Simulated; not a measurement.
LiSi3N2: single-point calculation

- system: LiSi3N2 (6 atoms in the cell)
- method: DFT PBE, scalar-relativistic, plane waves, PAW, spin-polarised

The structure was made by a generator, so it may or may not be a known phase. Figures and captions count atoms from 1; the log counts them from 0 in places.

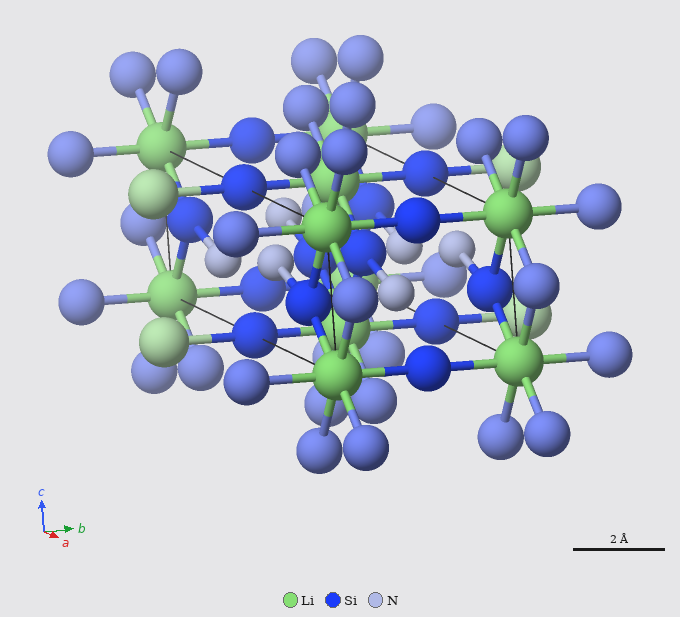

*The structure as given in the input (ball-and-stick view of the cell 2 times as large as that of the calculation, set on its symmetry axes, seen slightly off an axis; neighbours outside the cell are drawn fainter). An atom can appear more than once, as a periodic image.*

**Input file**
```yaml
crystal:
  lattice:
    - [4.92442735, -2.14418903, 0.0]
    - [4.92442735, 2.14418903, 0.0]
    - [-0.6415761, 0.0, 3.19942685]
  atoms:
    - { symbol: Li, position: [0.0, 0.0, 0.0] }
    - { symbol: Si, position: [0.14665391, 0.14665391, 0.58915836] }
    - { symbol: Si, position: [0.5, 0.5, 0.0] }
    - { symbol: Si, position: [0.85334609, 0.85334609, 0.41084164] }
    - { symbol: "N", position: [0.33577707, 0.33577707, 0.42137846], spin: 1.0 }
    - { symbol: "N", position: [0.66422293, 0.66422293, 0.57862154], spin: 1.0 }
basis:
  ecutwfc: 420
kpoints:
  mp_grid: { grid: [4, 4, 6] }
hamiltonian:
  xc: pbe
scf:
  occupations: { method: gaussian, width: 0.1 }
  lower_state_search: "off"
output:
  forces: true
  stress: true
  eigenvalues: true
  populations: true
magnetization:
  spin_polarized: true
```

Hardware: 1 thread of AMD EPYC (Zen 3), 189 GiB of memory available, shared host.

Command:
```bash
dft run input.yaml --threads 1 --pin off --max-ram 2560MiB --backend cpu --events-out ev --progress --plain --runs-dir out
```

**What the program printed**
```
Engine: dft, x86_64-unknown-linux-gnu
Pseudopotentials: kind: paw
Pseudopotential: Li, paw, valence charge 3, recommended cutoff 420 eV (normal), Li.paw
Pseudopotential: Si, paw, valence charge 4, recommended cutoff 420 eV (normal), Si.paw
Pseudopotential: N, paw, valence charge 5, recommended cutoff 420 eV (normal), N.paw
Functional definition: PBE
  parameter kappa = 0.804
  parameter beta = 0.06672455060314922
  exchange = pbe_x(kappa = kappa, mu = beta*pi^2/3)
  correlation = pbe_c(beta = beta)
Crystal: 6 atoms, lattice volume = 67.565 Å³
Basis set: ecut = 420 eV, 1313 PW (Γ), exchange–correlation on 72×72×48 points (8 copies of the dense FFT grid, shifted against one another)
Bands: 20, of which v1, the nominal top of the filled ones, is band 13 counted from 1 (12 counted from 0)
Symmetry: 4 space group operations
Space group: C2/m (ITA 12), of the structure as read, at distance tolerance 4.1e-5 Å
Magnetic group: BNS 12.58 (UNI 65), of the structure as read, at distance tolerance 4.1e-5 Å
k-points: 34 of 96
Non-local potential: Li, projectors of the file, l = 0: 3, l = 1: 2, l = 2: 1
Non-local potential: Si, projectors of the file, l = 0: 2, l = 1: 2, l = 2: 2
Non-local potential: N, projectors of the file, l = 0: 2, l = 1: 2, l = 2: 1
PAW form: soft (Blöchl's): semilocal exchange-correlation on the pseudo side does not see the compensation charge
PAW one-centre angular grid: Li, 110 points (default); XC on 64 Gauss nodes
PAW one-centre angular grid: Si, 110 points (default); XC on 64 Gauss nodes
PAW one-centre angular grid: N, 110 points (default); XC on 64 Gauss nodes
Initial density: superposition of atomic densities (chi_scale 0.1, normalization cell, long waves kept (reshape's long-wave potential 0.11 eV rms))
Starting moments: Σ|m| = 2 μB on 2 of 6 sites
Initial wavefunctions: pseudopotential atomic-orbital guess
Functional: x = pbe(κ = 0.804, μ = 0.2195149727645171), c = pbe(β = 0.06672455060314922)
SCF iter   1: F=—  HF=-2877.330760 eV  |F-HF|=—  |Δ(HF+E_count)|=         —  Δρ=4.17e-2 (↑4.17e-2 ↓3.66e-2)  dr2=7.85e0  dr2_m=2.93e-1  M=0.872 μB ∫|m|=1.071 μB  β_m=0.30  ethr=3.10e-3  ⟨swp⟩=6.1  Hψ=7655  notcnv=0
preconditioner: auto → Kerker (q_TF=auto, 2.312 Å⁻¹)  [metal: Δε(μ)=0.023 eV  Ē_g=10.282 eV  σ=0.100 eV  W_gap=0.13  n_scr=10 (ndim 8)  ℏωp=21.7 eV  f_vac=0.000  D(μ)=2.06/eV (n_scr^D=10)]
spin=Collinear: Kerker preconditioning applied to the charge; magnetization (m = ρ↑ − ρ↓) channel mixes plain (no charge-response kernel on spin).
SCF iter   2: F=—  HF=-2876.235930 eV  |F-HF|=—  |Δ(HF+E_count)|=    1.09e0  Δρ=3.19e-2 (↑3.19e-2 ↓2.98e-2)  dr2=4.61e0  dr2_m=2.07e-1  M=0.750 μB ∫|m|=0.944 μB  β_m=0.30  ethr=3.10e-3  ⟨swp⟩=2.2  Hψ=2503  notcnv=0  defer=134
SCF iter   3: F=—  HF=-2874.823590 eV  |F-HF|=—  |Δ(HF+E_count)|=    1.41e0  Δρ=1.75e-2 (↑1.75e-2 ↓1.74e-2)  dr2=8.42e-2  dr2_m=1.75e-1  M=0.580 μB ∫|m|=0.754 μB  β_m=0.30  ethr=3.10e-3  ⟨swp⟩=3.2  Hψ=2771  notcnv=0  defer=135
SCF iter   4: F=—  HF=-2874.865680 eV  |F-HF|=—  |Δ(HF+E_count)|=   4.21e-2  Δρ=1.49e-2 (↑1.41e-2 ↓1.49e-2)  dr2=3.28e-2  dr2_m=1.20e-1  M=0.495 μB ∫|m|=0.657 μB  β_m=0.30  ethr=3.37e-4  ⟨swp⟩=1.4  Hψ=1948  notcnv=0  defer=131
SCF iter   5: F=—  HF=-2874.907027 eV  |F-HF|=—  |Δ(HF+E_count)|=   4.13e-2  Δρ=1.16e-2 (↑1.14e-2 ↓1.16e-2)  dr2=2.83e-3  dr2_m=8.08e-2  M=0.437 μB ∫|m|=0.585 μB  β_m=0.30  ethr=1.31e-4  ⟨swp⟩=2.0  Hψ=2304  notcnv=0  defer=131
SCF iter   6: F=—  HF=-2874.928774 eV  |F-HF|=—  |Δ(HF+E_count)|=   2.17e-2  Δρ=9.49e-3 (↑9.39e-3 ↓9.49e-3)  dr2=8.90e-4  dr2_m=5.50e-2  M=0.389 μB ∫|m|=0.520 μB  β_m=0.30  ethr=1.13e-5  ⟨swp⟩=2.0  Hψ=2080  notcnv=0  defer=131
SCF iter   7: F=—  HF=-2874.942856 eV  |F-HF|=—  |Δ(HF+E_count)|=   1.41e-2  Δρ=7.90e-3 (↑7.90e-3 ↓7.67e-3)  dr2=1.16e-4  dr2_m=3.75e-2  M=0.350 μB ∫|m|=0.466 μB  β_m=0.30  ethr=3.56e-6  ⟨swp⟩=2.0  Hψ=2085  notcnv=0  defer=131
SCF iter   8: F=—  HF=-2874.953402 eV  |F-HF|=—  |Δ(HF+E_count)|=   1.05e-2  Δρ=6.52e-3 (↑6.45e-3 ↓6.52e-3)  dr2=5.55e-5  dr2_m=2.61e-2  M=0.314 μB ∫|m|=0.417 μB  β_m=0.30  ethr=4.64e-7  ⟨swp⟩=3.2  Hψ=2588  notcnv=0  defer=131
Mixer restart at iter 8: flushing history
spin-set hold released at iteration 8 (site moments contracting): the magnetisation degrees of freedom join the quasi-Newton model from the next iteration; the mixer history was flushed
SCF iter   9: F=—  HF=-2874.960682 eV  |F-HF|=—  |Δ(HF+E_count)|=   7.28e-3  Δρ=5.48e-3 (↑5.44e-3 ↓5.48e-3)  dr2=5.47e-5  dr2_m=1.84e-2  M=0.282 μB ∫|m|=0.373 μB  β_m=0.41  ethr=2.22e-7  ⟨swp⟩=3.5  Hψ=2937  notcnv=0  defer=137
SCF iter  10: F=—  HF=-2874.976421 eV  |F-HF|=—  |Δ(HF+E_count)|=   1.57e-2  Δρ=2.38e-3 (↑2.38e-3 ↓2.34e-3)  dr2=2.85e-5  dr2_m=3.44e-3  M=0.159 μB ∫|m|=0.209 μB  β_m=0.82  ethr=2.19e-7  ⟨swp⟩=3.0  Hψ=2913  notcnv=0  defer=137
SCF iter  11: F=—  HF=-2874.981304 eV  |F-HF|=—  |Δ(HF+E_count)|=   4.88e-3  Δρ=4.68e-4 (↑4.16e-4 ↓4.68e-4)  dr2=6.39e-6  dr2_m=1.19e-4  M=0.042 μB ∫|m|=0.053 μB  β_m=0.91  ethr=1.14e-7  ⟨swp⟩=3.2  Hψ=3037  notcnv=0  defer=139
SCF iter  12: F=—  HF=-2874.981694 eV  |F-HF|=—  |Δ(HF+E_count)|=   3.90e-4  Δρ=1.22e-4 (↑1.22e-4 ↓9.74e-5)  dr2=1.17e-5  dr2_m=4.90e-6  M=0.008 μB ∫|m|=0.010 μB  β_m=0.96  ethr=2.56e-8  ⟨swp⟩=3.1  Hψ=2890  notcnv=0  defer=137
SCF iter  13: F=—  HF=-2874.981694 eV  |F-HF|=—  |Δ(HF+E_count)|=   4.36e-7  Δρ=8.07e-5 (↑7.77e-5 ↓8.07e-5)  dr2=1.69e-5  dr2_m=3.98e-7  M=0.002 μB ∫|m|=0.003 μB  β_m=0.96  ethr=2.56e-8  ⟨swp⟩=2.2  Hψ=2215  notcnv=0  defer=137
SCF iter  14: F=—  HF=-2874.981692 eV  |F-HF|=—  |Δ(HF+E_count)|=   2.00e-6  Δρ=1.42e-5 (↑1.42e-5 ↓1.05e-5)  dr2=1.18e-7  dr2_m=7.28e-8  M=0.001 μB ∫|m|=0.001 μB  β_m=0.98  ethr=2.56e-8  ⟨swp⟩=2.0  Hψ=2023  notcnv=0  defer=137
iter 15 did not close the SCF: its close was put off for a magnetic moment that had not settled (scf_convergence_deferred on its scf_iter line)
SCF iter  15: F=-2874.981693 eV  HF=-2874.981693 eV  |F-HF|=4.47e-9  |Δ(HF+E_count)|=   2.62e-7  Δρ=1.96e-6 (↑1.96e-6 ↓1.85e-6)  dr2=9.85e-10  dr2_m=1.96e-9  M=0.000 μB ∫|m|=0.000 μB  β_m=0.99  ethr=4.00e-10  ⟨swp⟩=10.5  Hψ=7535  notcnv=0
iter 16 did not close the SCF: its close was put off for a magnetic moment that had not settled (scf_convergence_deferred on its scf_iter line)
SCF iter  16: F=-2874.981693 eV  HF=-2874.981693 eV  |F-HF|=1.06e-10  |Δ(HF+E_count)|=   6.86e-9  Δρ=3.22e-7 (↑3.18e-7 ↓3.22e-7)  dr2=4.59e-11  dr2_m=5.52e-11  M=-0.000 μB ∫|m|=0.000 μB  β_m=0.99  ethr=3.94e-12  ⟨swp⟩=1.0  Hψ=4211  notcnv=0
SCF iter  17: F=-2874.981693 eV  HF=-2874.981693 eV  |F-HF|=5.46e-12  |Δ(HF+E_count)|=  1.93e-10  Δρ=6.43e-8 (↑5.61e-8 ↓6.43e-8)  dr2=2.32e-12  dr2_m=1.90e-12  M=-0.000 μB ∫|m|=0.000 μB  ethr=1.00e-12  ⟨swp⟩=1.0  Hψ=3525  notcnv=0
WARN: the starting moments were not kept: the SCF closed with an absolute magnetisation of 2.7e-6 μB, where they sum to 2 μB in size (2 sites). That is at most 0.1 of that sum. Measured as dr2_m measures the in/out step, that magnetisation stands 7.1e-13 eV from none, at or under the dr2_threshold of 1.0e-7 eV: it is no larger than a step whose dr2_m would equal this threshold. The system may hold no moment; this SCF shows only that its start led to no more than that. To try another start: raise the starting moments (crystal.atoms[].spin, magnetization.per_species, magnetization.initial_magnetization, or on a non-collinear deck that types none of these the spinor_matrix: blocks that start its atoms; where the total moment is fixed, keep their sum and leave initial_magnetization as it is; typed ones take the place of any that the run laid by itself, positive ones on a crystal's lanthanoids without a Hubbard term where scf.initial_density.shell_occupations: [] is typed) or, if the notice of its spin-set hold's release reads "site moments contracting" or "site moments show no strong build", lengthen the hold (scf.mixing.spin_hold: { on: { confirm: 4 } }). Each may lead to a state that holds a moment. A second SCF, from the converged charge density, with the starting moments and any scf.initial_density.shell_occupations laid on it anew, would have followed, and was not run: the deck does not ask for one (magnetization.retry_lost_moments is false, the default). To let it run, set magnetization.retry_lost_moments: true and run the deck again, where that key's refused combinations let it; where memory then withholds it, that run's warning says so.
SCF 1 converged in 17 iterations: F = -2874.981693 eV  dr2 = 2.32e-12
  greatest PAW one-centre occupation: 1.001 electrons in one spin orbital (limit 2), on the Li atom at site 0 (counted from 0), in its partial waves of l = 0
```

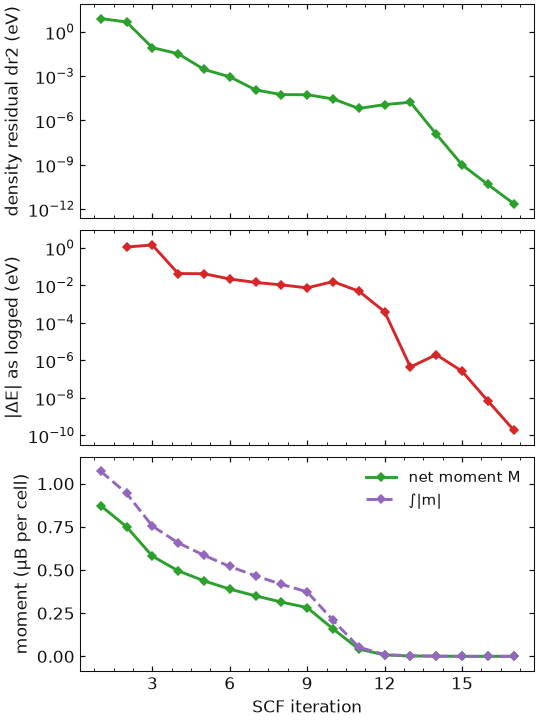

*Convergence of the self-consistent field: density residual dr2, size of the energy change and magnetic moment against the SCF iteration.*

The residual falls almost steadily, with no more than small rises. The net moment goes from 0.9 to 0.0 μB per cell, and ∫|m| falls to zero.

```
SCF converged after 17 iterations
Magnetization: -0.0000 μB (12.5000 up, 12.5000 down)
Absolute magnetization: 0.0000 μB (∫|ρ↑−ρ↓|, with the PAW one-centre terms)
Spin contamination: 0.0000 ħ² per cell (⟨S²⟩ above its minimum at these occupations)
Per-site moments (μB) at R_I (Å): [(-1.9446199869753195e-7, 0.884477974875), (-1.787988755879869e-7, 0.8423687121803088), (1.0295140705822732e-7, 0.884477974875), (-1.7879887559929096e-7, 0.8423687121803081), (1.158117552610185e-7, 0.8423687121803088), (1.1581175525667372e-7, 0.8423687121803081)]
Free energy (F): -2874.981693 eV
Harris-Foulkes:  -2874.981693 eV  (|F-HF|=5.46e-12)
Internal energy: -2874.968032 eV  (E = F + TS)
E sigma→0 (E₀):  -2874.974862 eV
Entropy (-TS):   -0.013661 eV (-2.277 meV/atom)
Fermi energy:    8.961876 eV
--- Per-component energies (eV) ---
  E_band       = -11.097967
  E_kinetic    = 400.106312
  E_local      = -522.890366  (includes V_loc(G=0)·N_el)
  E_nonlocal   = 134.336709
  E_hartree    = 169.373380
  E_xc         = -296.715701
  E_vxc        = -307.240537  (∫ρ·V_xc dr)
  E_paw        = -1809.966416  (= ΣΔE_a)
  E_vpaw       = -54.157060  (= ΣTr[D̂ρ^β])
  E_aug_tail   = 0.000211  (compensation charges beyond the density's cutoff)
  E_ewald      = -949.212160
  E_smearing   = -0.013661  (= −TS)
  E_closure    = -0.000000  (closes the sum)
  Σ components = -2874.981693   (vs F -2874.981693, Δ=0.00e0)
--- Forces (eV/Å), atoms counted from 1 ---
  atom   1  Li     0.00000000     0.00000000     0.00000000
  atom   2  Si     3.34372532    -0.00000000    -0.14842571
  atom   3  Si     0.00000000     0.00000000    -0.00000000
  atom   4  Si    -3.34372532     0.00000000     0.14842571
  atom   5  N     -0.98129671     0.00000000     0.63023420
  atom   6  N      0.98129671    -0.00000000    -0.63023420
  max |Σ_I F_I| component: 5.55e-16 eV/Å
--- Stress (GPa, compression-positive) ---
      -11.882737       0.000000       6.077884
        0.000000      -0.134340       0.000000
        6.077884       0.000000       4.925114
  P = ⅓ Tr σ = -2.3640 GPa (-23.640 kbar)
--- Band table (eV; the first three rows and the last of 68) ---
  k-point 0 ↑: bands = ["-35.9160", "-7.6739", "-5.1289", "0.4191", "1.9187", "2.4874", "2.8369", "3.3216", "5.6733", "6.5693", "8.1981", "8.3453", "9.3466", "10.7857", "11.7762", "11.8064", "14.9771", "15.5550", "16.2493", "16.7245"]
  k-point 1 ↑: bands = ["-35.9144", "-7.4785", "-5.0450", "0.5361", "2.2184", "2.6402", "2.8415", "3.5861", "4.0086", "5.6586", "8.2848", "9.0169", "9.0213", "10.9392", "11.2617", "12.5942", "13.6472", "15.2265", "15.3943", "16.1567"]
  k-point 2 ↑: bands = ["-35.9112", "-7.0192", "-4.8752", "0.5159", "1.9052", "3.0293", "3.1426", "3.3018", "4.1806", "4.6198", "7.7998", "7.9942", "8.2252", "9.9912", "10.7166", "13.1934", "13.8884", "13.9065", "14.4210", "15.6002"]
  k-point 33 ↓: bands = ["-35.9096", "-6.3621", "-5.3782", "0.9126", "1.0892", "1.9533", "2.8777", "4.4390", "5.2684", "6.1415", "6.6236", "7.5357", "8.4806", "8.9672", "10.3010", "10.9345", "12.7024", "14.3048", "15.3653", "16.5026"]
--- Löwdin populations: 6 sites ---
  site symbol       q [e]    m [muB]
     0     Li      2.3549    -0.0000
     1     Si      3.5509    -0.0000
     2     Si      3.7029     0.0000
     3     Si      3.5509    -0.0000
     4      N      5.7142     0.0000
     5      N      5.7142     0.0000
  spilling = 0.016477 (of n_electrons = 25.000000)
```

**File populations.tsv**
```
# site	symbol	l	j	q_up	q_dn
# orbitals = lowdin
# n_electrons = 25.000000
# spilling = 0.016477
0	Li	0_1S	-	0.947462	0.947462
0	Li	0_2S	-	0.229986	0.229986
1	Si	0_3S	-	0.685934	0.685934
1	Si	1_3P	-	1.089515	1.089515
2	Si	0_3S	-	0.738927	0.738927
2	Si	1_3P	-	1.112530	1.112530
3	Si	0_3S	-	0.685934	0.685934
3	Si	1_3P	-	1.089515	1.089515
4	N	0_2S	-	0.824298	0.824298
4	N	1_2P	-	2.032821	2.032821
5	N	0_2S	-	0.824298	0.824298
5	N	1_2P	-	2.032821	2.032821
```

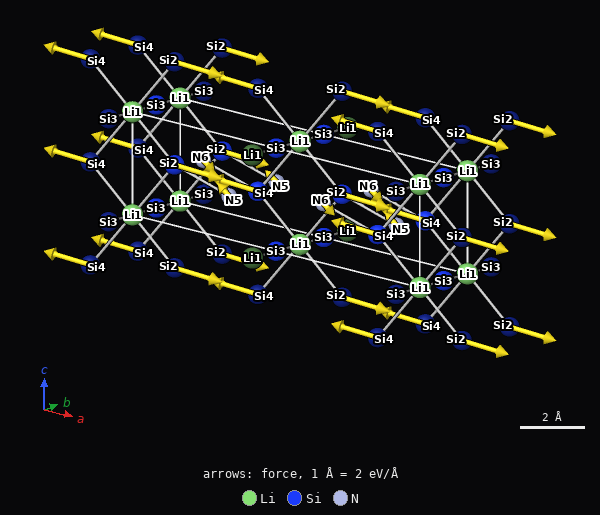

*Forces on the atoms as yellow arrows (ball-and-stick view of the cell 2 times as large as that of the calculation, set on its symmetry axes, seen slightly off an axis; neighbours outside the cell are drawn fainter; atoms are numbered from 1 in the order of the input).*

The largest act on Si2, Si4 (3.35 eV/Å); N5, N6 (1.17 eV/Å). The geometry is not a stationary point of this energy.

**Summary**

| quantity | value |
| --- | --- |
| outcome | converged |
| space group (tolerance 0.01 Å) | C2/m (12) |
| electrons treated | 25 |
| free energy | −2874.9817 eV |
| Fermi energy | 8.962 eV |
| gap on the k-point mesh | none (metallic) |
| net moment of the cell | 0.00 μB |
| integrated absolute moment | 0.00 μB |
| pressure | −2.36 GPa |
| largest force (length of the vector) | 3.347 eV/Å |
| wall time | 23 s |
| peak memory | 0.4 GiB |

Warnings of the run: some starting moments were not kept.
